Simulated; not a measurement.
**Ta2N: symmetry broken, then relaxed and further scans**

This session takes Ta2N and sets out to break the symmetry and see whether a relaxation comes back.

Computed with an electronic-structure code (DFT PBEsol, scalar-relativistic, plane waves, PAW, unless a step's input says otherwise).

### 1 The structure to begin with

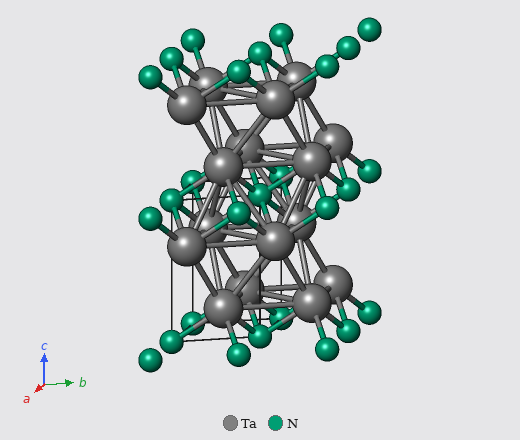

The starting structure, seen slightly off an axis (tantalum grey, nitrogen teal). 2×2×2 cells are drawn. Atoms on the faces are drawn again on the opposite ones.

As a file:

```cif
data_structure
_symmetry_space_group_name_H-M 'P 1'
_symmetry_Int_Tables_number 1
_cell_length_a 3.0786
_cell_length_b 3.0786
_cell_length_c 4.8233
_cell_angle_alpha 90.000
_cell_angle_beta 90.000
_cell_angle_gamma 120.000
_cell_volume 39.59
loop_
_atom_site_label
_atom_site_type_symbol
_atom_site_fract_x
_atom_site_fract_y
_atom_site_fract_z
_atom_site_occupancy
Ta1 Ta 0.66667 0.33333 0.74626 1
Ta2 Ta 0.33333 0.66667 0.25374 1
N1 N 0.00000 0.00000 0.00000 1
```

It goes back to an entry of the Materials Project, which need not be the stable form.

It is the result of an earlier relaxation at this level (volume 13.20 Å³/atom; gap on the mesh: none (metal)).

### 2 The reference: the undisturbed cell on the scan's mesh

Input file input.yaml:

```yaml
crystal:
  lattice:
    - [3.078615386, 0.0, 0.0]
    - [-1.539307693, 2.6661591328, 0.0]
    - [0.0, 0.0, 4.8232571822]
  atoms:
    - { symbol: Ta, position: [0.6666666667, 0.3333333333, 0.7462554482] }
    - { symbol: Ta, position: [0.3333333333, 0.6666666667, 0.2537445518] }
    - { symbol: "N", position: [0.0, 0.0, 0.0] }
basis:
  ecutwfc: 420
kpoints:
  mp_grid: { grid: [12, 12, 8] }
hamiltonian:
  xc: pbesol
scf:
  occupations: { method: gaussian, width: 0.15 }
output:
  forces: true
  stress: true
  eigenvalues: true
  write_density: true
  write_potential: true
  elf: true
  volumetric_format: npy
```

Launch:

```bash
> dft run input.yaml --threads 1 --pin off --max-ram 2560MiB --backend cpu --events-out ev --progress --plain --runs-dir out
```

Output:

```text
Warning: RAYON_NUM_THREADS=1 ignored (pool sized by the plan → 1); use --threads N
Engine: dft, x86_64-unknown-linux-gnu
Pseudopotentials: kind: paw
Pseudopotential: Ta, paw, valence charge 13, recommended cutoff 420 eV (normal), Ta.paw
Pseudopotential: N, paw, valence charge 5, recommended cutoff 420 eV (normal), N.paw
Functional definition: PBEsol
  exchange = pbesol_x
  correlation = pbesol_c
Crystal: 3 atoms, lattice volume = 39.590 Å³
Basis set: ecut = 420 eV, 761 PW (Γ), exchange–correlation on 48×48×72 points (8 copies of the dense FFT grid, shifted against one another)
Bands: 20, of which v1, the nominal top of the filled ones, is band 16 counted from 1 (15 counted from 0)
Symmetry: 12 space group operations
Space group: P-3m1 (ITA 164), of the structure as read, at distance tolerance 3.4e-5 Å
k-points: 131 of 1152
Non-local potential: Ta, projectors of the file, l = 0: 3, l = 1: 2, l = 2: 2, l = 3: 1
Non-local potential: N, projectors of the file, l = 0: 2, l = 1: 2, l = 2: 1
PAW form: soft (Blöchl's): semilocal exchange-correlation on the pseudo side does not see the compensation charge
PAW frozen core: Ta, regenerated for the run's functional, and the local potential with it (the file was generated under x = pbe(κ = 0.804, μ = 0.2195149727645171), c = pbe(β = 0.06672455060314922))
PAW frozen core: N, regenerated for the run's functional, and the local potential with it (the file was generated under x = pbe(κ = 0.804, μ = 0.2195149727645171), c = pbe(β = 0.06672455060314922))
PAW one-centre angular grid: Ta, 590 points (default); XC on 64 Gauss nodes
PAW one-centre angular grid: N, 110 points (default); XC on 64 Gauss nodes
Initial density: superposition of atomic densities (neutral atoms: chi_scale 0, normalization atom), corrected by the library's trained network
Initial wavefunctions: pseudopotential atomic-orbital guess
Functional: x = pbesol(κ = 0.804, μ = 0.12345679012345678), c = pbesol(β = 0.046)
SCF iter   1: F=—  HF=-19994.304910 eV  |F-HF|=—  |Δ(HF+E_count)|=         —  Δρ=1.03e-2  dr2=3.49e-2  ethr=1.77e-3  ⟨swp⟩=5.0  Hψ=11516  notcnv=0
preconditioner: auto → Kerker (q_TF=auto, 2.619 Å⁻¹)  [metal: Δε(μ)=0.044 eV  Ē_g=8.511 eV  σ=0.150 eV  W_gap=0.16  n_scr=10 (ndim 8)  ℏωp=22.9 eV  f_vac=0.000  D(μ)=1.06/eV (n_scr^D=2)]
SCF iter   2: F=—  HF=-19994.297301 eV  |F-HF|=—  |Δ(HF+E_count)|=   7.61e-3  Δρ=3.71e-3  dr2=6.90e-3  ethr=1.13e-4  ⟨swp⟩=1.6  Hψ=3754  notcnv=0
SCF iter   3: F=—  HF=-19994.296337 eV  |F-HF|=—  |Δ(HF+E_count)|=   9.64e-4  Δρ=2.15e-3  dr2=2.74e-3  ethr=2.22e-5  ⟨swp⟩=1.0  Hψ=2587  notcnv=0
SCF iter   4: F=—  HF=-19994.295652 eV  |F-HF|=—  |Δ(HF+E_count)|=   6.85e-4  Δρ=2.47e-4  dr2=2.81e-5  ethr=8.82e-6  ⟨swp⟩=2.0  Hψ=3162  notcnv=0
SCF iter   5: F=—  HF=-19994.295650 eV  |F-HF|=—  |Δ(HF+E_count)|=   1.92e-6  Δρ=6.55e-5  dr2=1.58e-6  ethr=9.06e-8  ⟨swp⟩=2.0  Hψ=3599  notcnv=0
SCF iter   6: F=-19994.295649 eV  HF=-19994.295649 eV  |F-HF|=1.79e-8  |Δ(HF+E_count)|=   3.71e-7  Δρ=9.81e-6  dr2=4.08e-8  ethr=3.23e-10  ⟨swp⟩=8.7  Hψ=19415  notcnv=0
SCF 1 converged in 6 iterations: F = -19994.295649 eV  dr2 = 4.08e-8
SCF converged after 6 iterations
Free energy (F): -19994.295649 eV
Harris-Foulkes:  -19994.295649 eV  (|F-HF|=1.79e-8)
Internal energy: -19994.283625 eV  (E = F + TS)
E sigma→0 (E₀):  -19994.289637 eV
Entropy (-TS):   -0.012025 eV (-4.008 meV/atom)
Fermi energy:    20.070624 eV
--- Per-component energies (eV) ---
  E_band       = -164.318131
  E_kinetic    = 866.660307
  E_local      = -1219.190525  (includes V_loc(G=0)·N_el)
  E_nonlocal   = 79.608189
  E_hartree    = 422.512801
  E_xc         = -495.367516
  E_vxc        = -486.081480  (∫ρ·V_xc dr)
  E_paw        = -16668.039220  (= ΣΔE_a)
  E_vpaw       = -250.340821  (= ΣTr[D̂ρ^β])
  E_aug_tail   = 0.000435  (compensation charges beyond the density's cutoff)
  E_ewald      = -2980.923490
  E_core_change = 0.455392  (= ΣΔE_core)
  E_smearing   = -0.012025  (= −TS)
  E_closure    = 0.000000  (closes the sum)
  Σ components = -19994.295649   (vs F -19994.295649, Δ=0.00e0)
--- Forces (eV/Å), atoms counted from 1 ---
  atom   1  Ta     0.00000000     0.00000000     0.07275847
  atom   2  Ta     0.00000000    -0.00000000    -0.07275847
  atom   3  N     -0.00000000     0.00000000     0.00000000
  max |Σ_I F_I| component: 3.70e-17 eV/Å
--- Stress (GPa, compression-positive) ---
        0.038188       0.000000       0.000000
        0.000000       0.038188       0.000000
        0.000000       0.000000      -0.108632
  P = ⅓ Tr σ = -0.0108 GPa (-0.108 kbar)
--- Band table (eV; the first three rows and the last of 131) ---
  k-point 0: bands = ["-48.3681", "-48.2791", "-15.5009", "-14.6812", "-14.6812", "-14.5443", "-14.5443", "-14.4217", "2.5733", "11.4735", "13.8646", "13.8646", "15.1850", "19.3889", "19.8395", "19.8395", "20.3824", "20.3824", "20.4295", "21.3378"]
  k-point 1: bands = ["-48.3648", "-48.2825", "-15.4633", "-14.6761", "-14.6761", "-14.5494", "-14.5494", "-14.4659", "2.6091", "11.3765", "13.8361", "13.8361", "15.3783", "19.0708", "19.6480", "19.6480", "20.5331", "20.5331", "20.7723", "21.6492"]
  k-point 2: bands = ["-48.3552", "-48.2922", "-15.3553", "-14.6617", "-14.6617", "-14.5898", "-14.5639", "-14.5639", "2.6968", "11.1587", "13.7702", "13.7702", "15.8889", "18.5399", "19.2900", "19.2900", "21.0654", "21.0654", "21.3201", "22.2161"]
  k-point 130: bands = ["-48.2765", "-48.2765", "-15.2677", "-15.2677", "-15.1446", "-15.0722", "-14.6036", "-14.6036", "3.5384", "12.2665", "12.2665", "13.5890", "17.5977", "18.1883", "18.1883", "20.6900", "20.8653", "20.8653", "24.2918", "24.2918"]
```

Run time: 23 s. Hardware: 1 thread of Intel Xeon at 2.50GHz (Skylake/Cascade Lake), shared host; peak memory 0.39 GiB.

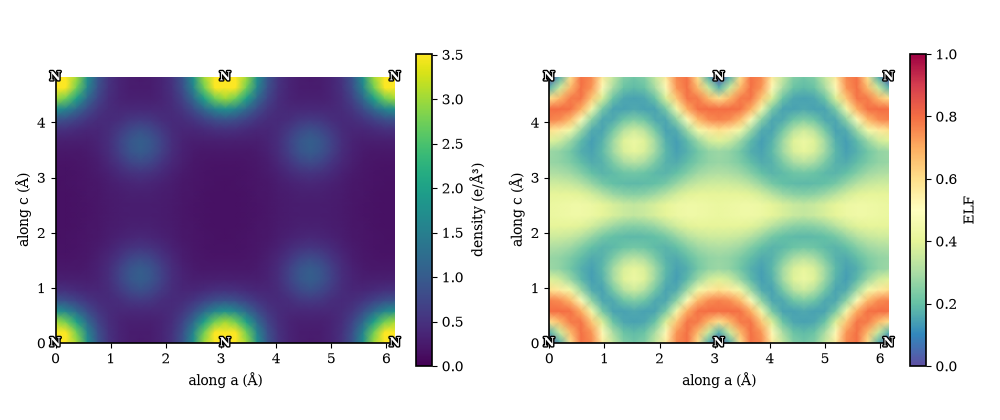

Density (left) and ELF (right) in a lattice plane of the grid's cell (edges 3.08 and 4.82 Å, at 0.000 of the third edge), which holds N. Only atoms in the plane are labelled. Both are smooth fields of the valence electrons: close to the nuclei they are not physical.

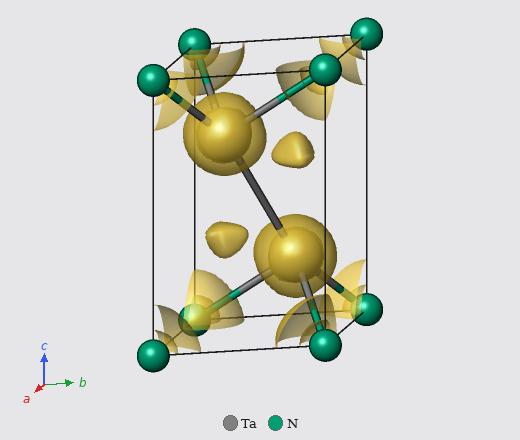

Surface of ELF = 0.68, drawn in one cell.

Maxima of ELF outside the ion cores: 0.80 in the shell around N, 0.6 Å from N; 0.74 between the atoms, 1.8 Å from Ta.

Reference values: F = -19994.2956 eV; pressure -0.01 GPa; largest force 0.073 eV/Å; gap on the mesh none (metal).

### 3 Breaking the symmetry

All atoms moved at random, sigma 0.15 Å a component, cell strained at random, sigma 0.03. Displacements in the unstrained cell, with the mean shift removed:

```csv
atom,ux (Å),uy (Å),uz (Å)
Ta1,-0.180,-0.166,-0.047
Ta2,0.115,-0.002,-0.052
N3,0.064,0.168,0.099
```

Strain (xx, yy, zz, yz, xz, xy; engineering shear): (0.0202, -0.0024, -0.0203, 0.0101, -0.0374, 0.0224).

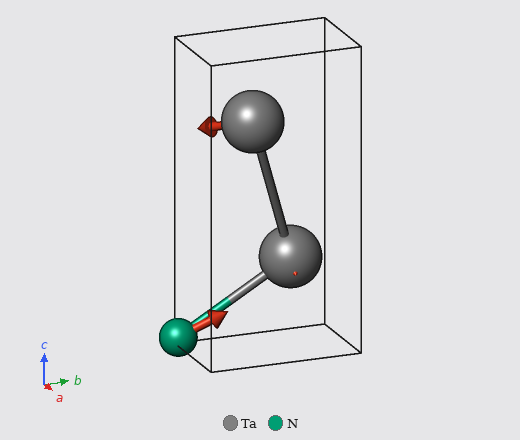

The displacements as arrows, enlarged. Each atom of the cell is drawn once.

### 4 The disturbed cell, one point

Input file input.yaml:

```yaml
crystal:
  lattice:
    - [3.1407329622, 0.0345073178, -0.0576338088]
    - [-1.5404822673, 2.6425438809, 0.0422813321]
    - [-0.0902947096, 0.024358035, 4.7252510305]
  atoms:
    - { symbol: Ta, position: [0.5771416942, 0.2711015698, 0.7365166538] }
    - { symbol: Ta, position: [0.3704443496, 0.6659114616, 0.2430527165] }
    - { symbol: "N", position: [0.0524139562, 0.0629869686, 0.0204306296] }
basis:
  ecutwfc: 420
kpoints:
  mp_grid: { grid: [12, 12, 8] }
hamiltonian:
  xc: pbesol
scf:
  occupations: { method: gaussian, width: 0.15 }
output:
  forces: true
  stress: true
  eigenvalues: true
```

Launch:

```bash
> dft run input.yaml --threads 1 --pin off --max-ram 2560MiB --backend cpu --events-out ev --progress --plain --runs-dir out
```

Output, shortened:

```text
Warning: RAYON_NUM_THREADS=1 ignored (pool sized by the plan → 1); use --threads N
[...]
[... 4 set-up lines as earlier in the session ...]
[...]
Crystal: 3 atoms, lattice volume = 39.454 Å³
[...]
--- Stress (GPa, compression-positive) ---
       -0.463950      -2.908946      -3.194285
       -2.908947      19.035071       1.896079
       -3.194285       1.896080      20.668340
  P = ⅓ Tr σ = 13.0798 GPa (130.798 kbar)
--- Band table (eV; the first three rows and the last of 580) ---
  k-point 0: bands = ["-48.2360", "-48.1182", "-15.5024", "-14.7054", "-14.5738", "-14.5471", "-14.3434", "-14.1879", "2.6709", "11.5414", "13.3505", "13.7896", "15.2913", "18.6516", "19.0310", "19.6853", "20.3708", "20.7308", "21.2116", "22.4424"]
[...]
```

It took 83 s on 1 thread of Intel Xeon at 2.50GHz (Skylake/Cascade Lake), shared host; peak memory 0.71 GiB.

### 5 Relaxing from there

input.yaml: that of step 4 with these lines changed.

```diff
@@ -21 +21,5 @@
   eigenvalues: true
+relax:
+  adjacent_minimum: "off"
+  f_tol: 0.01
+  max_steps: 80
```

Launch:

```bash
> dft run input.yaml --threads 1 --pin off --max-ram 2560MiB --backend cpu --events-out ev --progress --plain --runs-dir out
```

Output, shortened:

```text
Warning: output.stress: scf.convergence.dr2_threshold = 1e-7 eV (the SCF's general default) is looser than the 3e-10 eV advised for a printed stress (1e-10 eV for each atom of the cell: 3). What an SCF threshold leaves in a stress goes as its square root, and in the free energy as the [...]
Warning: RAYON_NUM_THREADS=1 ignored (pool sized by the plan → 1); use --threads N
[...]
[... 3 set-up lines as earlier in the session ...]
[...]
  k-point 0: bands = ["-48.2762", "-48.1729", "-15.4440", "-14.6487", "-14.6136", "-14.5078", "-14.4429", "-14.2705", "2.6219", "11.5359", "13.5990", "13.8226", "15.3463", "19.5430", "19.6846", "20.0958", "20.3533", "20.3786", "20.5764", "21.2793"]
[...]
--- Relaxed structure (9 steps of the walk, 7 accepted, 0 SCFs on fresh bases) ---
  F+E_penalty+E_count = -19994.22758100 eV   max|allowed force component| = 3.790e-3 eV/Å
  atoms:
    - { symbol: Ta, position: [0.6575204974128614, 0.3340282323427572, 0.7483923315930501] }
    - { symbol: Ta, position: [0.3424801012870108, 0.6659699826370837, 0.2516071365423729] }
    - { symbol: N, position: [-5.986998719727259e-7, 1.785020159325126e-6, 5.317645769913656e-7] }
```

Run time: 12 min. Hardware: 1 thread of Intel Xeon at 2.50GHz (Skylake/Cascade Lake), shared host; peak memory 0.76 GiB.

Step by step:

| step | energy from step 1 (eV/cell) | largest force component (eV/Å) |
| --- | --- | --- |
| 1 | 0.0000 | 3.8341 |
| 2 | -0.7391 | 1.5407 |
| 3 | -0.8527 | 0.0552 |
| 4 | -0.8527 | 0.0552 |
| 5 | -0.8533 | 0.0134 |
| 6 | -0.8533 | 0.0152 |
| 7 | -0.8533 | 0.0133 |
| 8 | -0.8533 | 0.0152 |
| 9 | -0.8533 | 0.0038 |

Step 1 is the start. Steps 6, 8 were tried and not accepted.

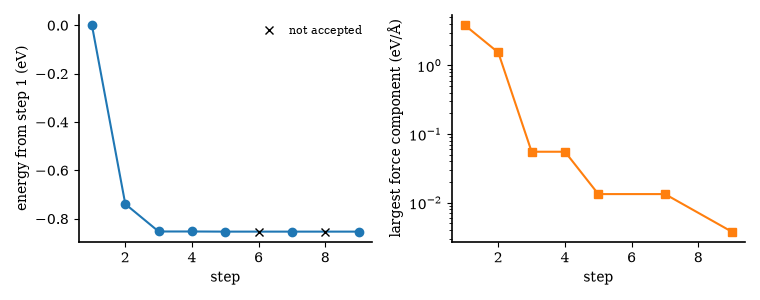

Energy and largest force along the relaxation.

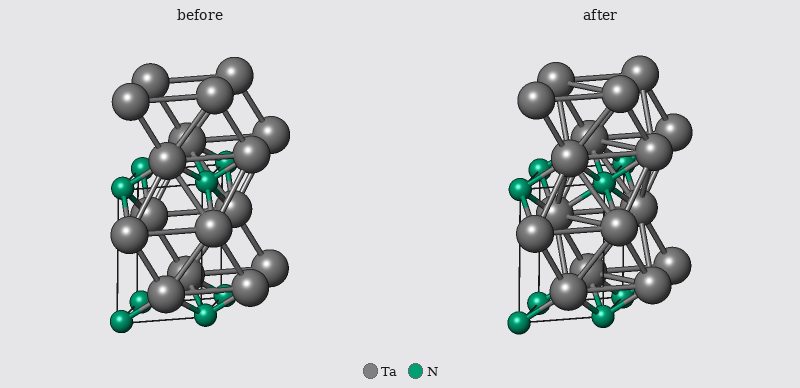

The structure before (left) and after (right) the relaxation, drawn at the same scale.

### 6 Breaking the symmetry

All atoms moved at random, sigma 0.1 Å a component. Displacements in the unstrained cell, with the mean shift removed:

```csv
atom,ux (Å),uy (Å),uz (Å)
Ta1,0.047,0.065,-0.110
Ta2,0.048,-0.061,0.221
N3,-0.095,-0.004,-0.111
```

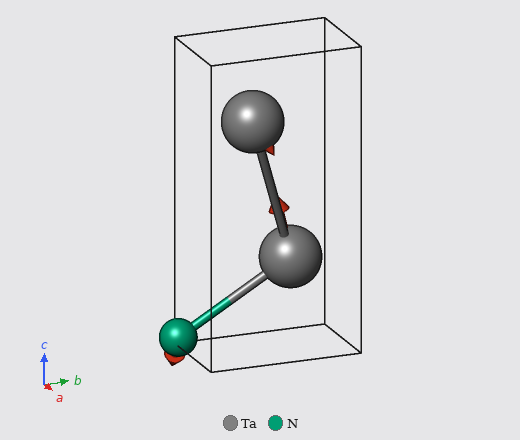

The displacements as arrows, enlarged. Each atom of the cell is drawn once.

### 7 Single point of the disturbed structure

Input file input.yaml:

```yaml
crystal:
  lattice:
    - [3.078615386, 0.0, 0.0]
    - [-1.539307693, 2.6661591328, 0.0]
    - [0.0, 0.0, 4.8232571822]
  atoms:
    - { symbol: Ta, position: [0.6941534865, 0.3576735982, 0.7234816914] }
    - { symbol: Ta, position: [0.3374176673, 0.6437049371, 0.2995809507] }
    - { symbol: "N", position: [-0.0315711539, -0.0013785353, -0.0230626421] }
basis:
  ecutwfc: 420
kpoints:
  mp_grid: { grid: [12, 12, 8] }
hamiltonian:
  xc: pbesol
scf:
  occupations: { method: gaussian, width: 0.15 }
output:
  forces: true
  stress: true
  eigenvalues: true
```

Launch:

```bash
> dft run input.yaml --threads 1 --pin off --max-ram 2560MiB --backend cpu --events-out ev --progress --plain --runs-dir out
```

Output, shortened:

```text
Warning: RAYON_NUM_THREADS=1 ignored (pool sized by the plan → 1); use --threads N
[...]
[... 4 set-up lines as earlier in the session ...]
[...]
Crystal: 3 atoms, lattice volume = 39.590 Å³
[...]
--- Stress (GPa, compression-positive) ---
        4.654765      -2.312600       1.925468
       -2.312601       1.385404       0.062903
        1.925469       0.062903      11.066052
  P = ⅓ Tr σ = 5.7021 GPa (57.021 kbar)
--- Band table (eV; the first three rows and the last of 580) ---
  k-point 0: bands = ["-48.3303", "-48.1498", "-15.5564", "-14.7000", "-14.6129", "-14.4437", "-14.3614", "-14.2714", "3.1652", "12.1088", "14.7235", "15.0411", "15.2524", "18.5227", "19.1086", "19.5127", "20.0719", "20.4719", "20.6751", "21.2212"]
[...]
```

Run time: 72 s. Hardware: 1 thread of Intel Xeon at 2.50GHz (Skylake/Cascade Lake), shared host; peak memory 0.71 GiB.

[end of part 1 of 3]
